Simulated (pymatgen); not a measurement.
# What a change of the lattice constants does to the lines of Rb₂SbCl₆

Rb₂SbCl₆, cubic, space group Fm3̄m (No. 225); a = 10.140 Å. Kinematic patterns for Cu Kα radiation (1.5418 Å), computed for this cell and for copies with all axes scaled by −2.0 % and +0.5 %.

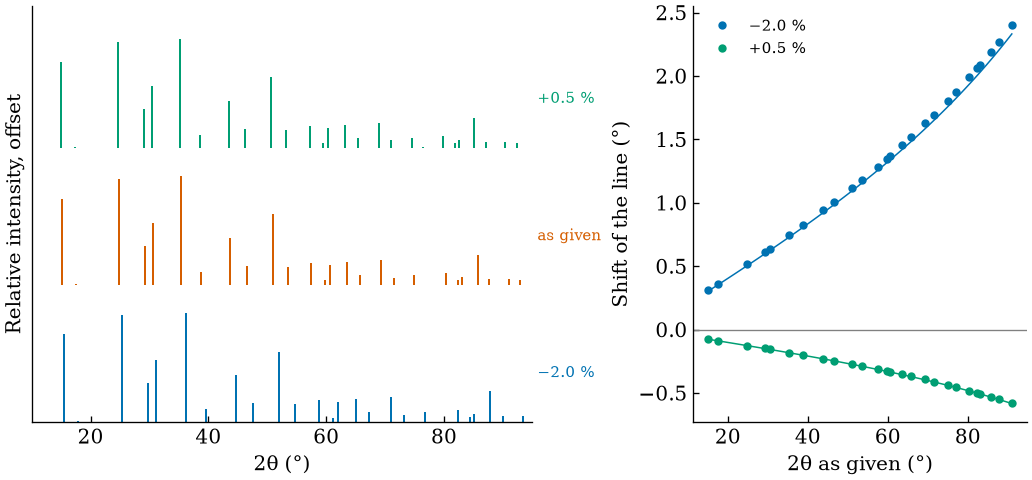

When every axis shrinks by 2.0 %, (111) at 15.13° moves by 0.31° and (664) at 90.99° by 2.41°. Differentiating Bragg's law gives Δ(2θ) = −2 tan θ · Δd/d (the curves on the right), so the same strain shifts lines at high angles most. That's why lattice constants are best taken from them.

Measured cost of the runs behind these results (pymatgen, X-ray powder pattern, Rb2SbCl6): 3 runs, 1.5 s each, on 1 thread of Arm Neoverse V1, shared host.
